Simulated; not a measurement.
## CH2ClFO2: single-point calculation

- system: CH2ClFO2, SMILES OC(O)(F)Cl
- method: RKS revPBE-D4/def2-TZVPP

The geometry comes from this level: PBE0-D4/def2-TZVP.

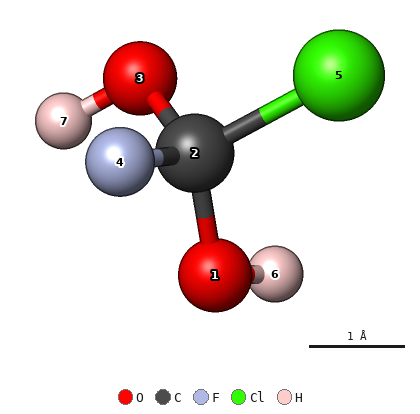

**Figure 1.** The structure as given in the input (ball-and-stick view, seen at a tilt; atoms are numbered from 1 in the order of the input).

**Key numbers**

```tsv
quantity	value
outcome	converged
total energy	−20402.7984 eV
mean-field energy	−20402.3268 eV
dispersion energy	−0.4717 eV
SCF solution under orbital rotations	stable
HOMO	−7.35 eV
LUMO	−0.63 eV
hardware	2 threads of Arm Neoverse V1, 23 GiB of memory available, shared host
wall time	2.3 s (CPU time 4.3 s)
peak memory	0.21 GiB
```

**Input**
```yaml
crystal:
  periodic: [false, false, false]
  atoms:
    - {symbol: O, position_ang: [-1.014326, 0.070546, 0.637650]}
    - {symbol: C, position_ang: [-0.052954, -0.102479, -0.311190]}
    - {symbol: O, position_ang: [1.217730, -0.108698, 0.177120]}
    - {symbol: F, position_ang: [-0.343490, -1.273807, -0.902019]}
    - {symbol: Cl, position_ang: [-0.100847, 1.181459, -1.554461]}
    - {symbol: H, position_ang: [-0.894127, 0.941251, 1.031851]}
    - {symbol: H, position_ang: [1.249315, -0.776173, 0.875247]}
basis:
  gaussian: {orbitals: def2-TZVPP}
hamiltonian: {xc: {name: revPBE}, dispersion: d4}
output: {orbitals: {seedname: orbitals}}
```

Launch command:
```bash
dft run in.yaml --threads 2 --pin off --events-out ev --progress --plain --max-ram 4352MiB
```

**What the program printed**
```
Functional definition: revPBE
  name "revPBE"
  cite "Zhang & Yang, Phys. Rev. Lett. 80, 890 (1998) doi:10.1103/PhysRevLett.80.890"
  cite "Perdew, Burke & Ernzerhof, Phys. Rev. Lett. 77, 3865 (1996) doi:10.1103/PhysRevLett.77.3865"
  parameter kappa = 1.245
  parameter beta = 0.06672455060314922
  exchange = pbe_x(kappa = kappa, mu = beta*pi^2/3)
  correlation = pbe_c(beta = beta)
1050 factors; their error is unknown
mean field evaluation 1: about -20395.0058 eV, gradient 7.0e1 eV
mean field evaluation 2: about -20375.1766 eV, gradient 1.3e2 eV
mean field evaluation 4: about -20402.2796 eV, gradient 7.0e0 eV
mean field evaluation 8: about -20402.3474 eV, gradient 1.8e-1 eV
mean field evaluation 16: about -20402.3267 eV, gradient 4.4e-4 eV
mean field -20402.32673751 eV, -749.7716784098 hartree, gradient 3.8e-5 eV, S^2 0.000000; 0 other end points of the search recorded, 0 dependent functions left out
reference -20402.32677503 eV, -749.7716797884 hartree; 25, 25 occupied and 169, 169 virtual orbitals, 1050 factors
Total energy: -20402.79843558 eV, -749.7890129941 hartree
```

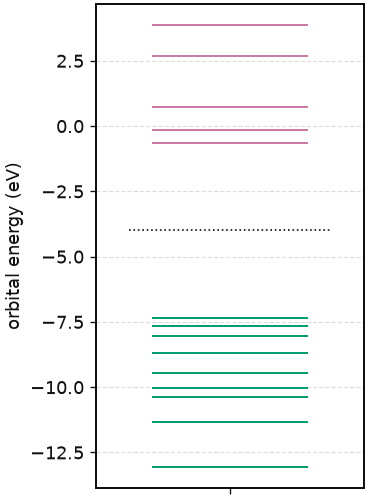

**Figure 2.** Orbital energies near the frontier; the dotted line parts filled from empty levels, and levels within 0.02 eV of each other stand side by side. Highest filled −7.35 eV, lowest empty −0.63 eV, 6.72 eV apart.
